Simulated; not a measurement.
**ZrS2: density, localisation and related maps**

Input file:

```
crystal:
  lattice:
    - [3.6282246054, -0.1692566778, 0.0]
    - [-1.9606928855, 3.2267630178, 0.0]
    - [0.0, 0.0, 5.6701016777]
  atoms:
    - { symbol: Zr, position: [0.0, 0.0, 0.0] }
    - { symbol: S, position: [0.3333333333, 0.6666666667, 0.2468067758] }
    - { symbol: S, position: [0.6666666667, 0.3333333333, 0.7531932242] }
basis:
  ecutwfc: 420
kpoints:
  mp_grid: { grid: [9, 9, 6] }
hamiltonian:
  xc: pbesol
  pseudopotentials: { kind: paw, paw: { folder: soft_1 } }
scf:
  occupations: { method: gaussian, width: 0.05 }
output:
  forces: true
  stress: true
  eigenvalues: true
  write_density: true
  write_potential: true
  elf: true
  volumetric_format: npy
```

Launched as:

```sh
dft run input.yaml --threads 1 --pin off --max-ram 2048MiB --backend cpu --events-out ev --progress --plain --runs-dir out
```

Below, planes, directions and counts refer to the conventional cell (a = 3.48 Å, b = 3.63 Å, c = 5.67 Å, α = 90.00°, β = 90.00°, γ = 115.94°).

Space group P-1; changed on purpose from its base cell (engineering shear strain xy -0.0933, normal strain along z -0.0367); not relaxed (largest force 0.8 eV/Å); computed pressure about 4 GPa in this cell; PAW files of the earlier set (soft_1).

The calculation used DFT PBEsol, scalar-relativistic, plane waves, PAW.

Core electrons are frozen (PAW), and the valence fields are smoothed inside the atomic spheres.

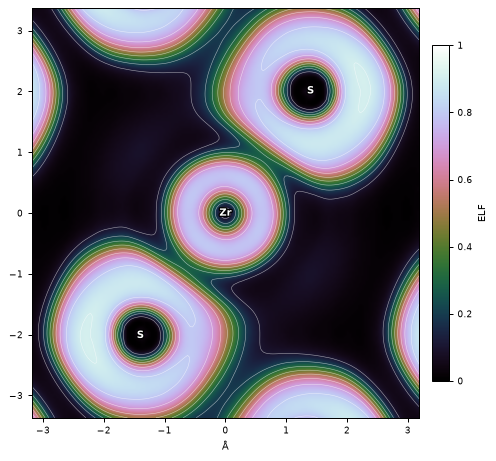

Figure 1. Electron localisation function on the (110) plane of the conventional cell.

### Interpret the plot.

The plane passes through Zr and S nuclei.
Zr–S (2.45 Å): the ELF peaks at about 0.85 in the valence shell of S, 0.8 Å from its nucleus, and is about 0.40 at the midpoint.
The features right at Zr lie inside the PAW spheres, where the map follows smoothed inner orbitals and isn't to be read closely.

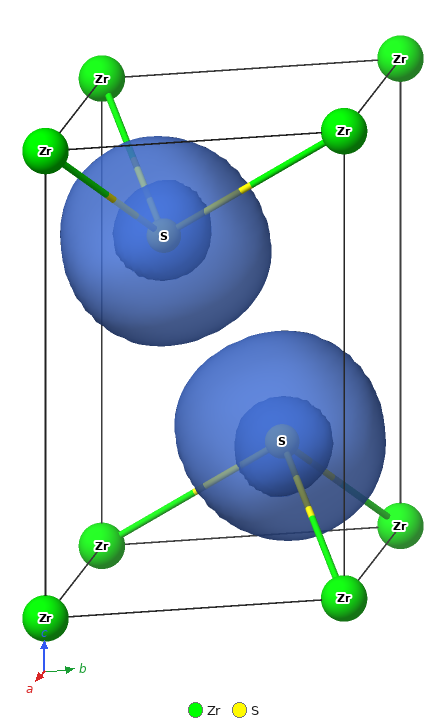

Figure 2. Isosurface of the ELF at 0.7 (blue), seen slightly off an axis. Core shells and regions of very low density are left out. Sticks mark near contacts.

### Identify the bonds, lone pairs and shells in this picture.

The ELF exceeds this value in two regions wrapped around S (the valence shell of each), counted in one cell of 3 atoms. Regions shared between cells count once. Along the contacts the grid gives the following. Zr–S (2.52 Å): the ELF peaks at about 0.85 in the valence shell of S, 0.8 Å from its nucleus, and is about 0.40 at the midpoint.

### Does the calculation give a band gap?

It is gapped, with a Kohn–Sham gap of 0.65 eV on the k-point mesh, an upper bound to the gap of this method.

Time and hardware: the PBEsol single point behind this (3 atoms in its input) took 33 s on one thread of Arm Neoverse N1, with a peak memory of 0.46 GiB. The host was shared, so the time is rough. The program was a development build.
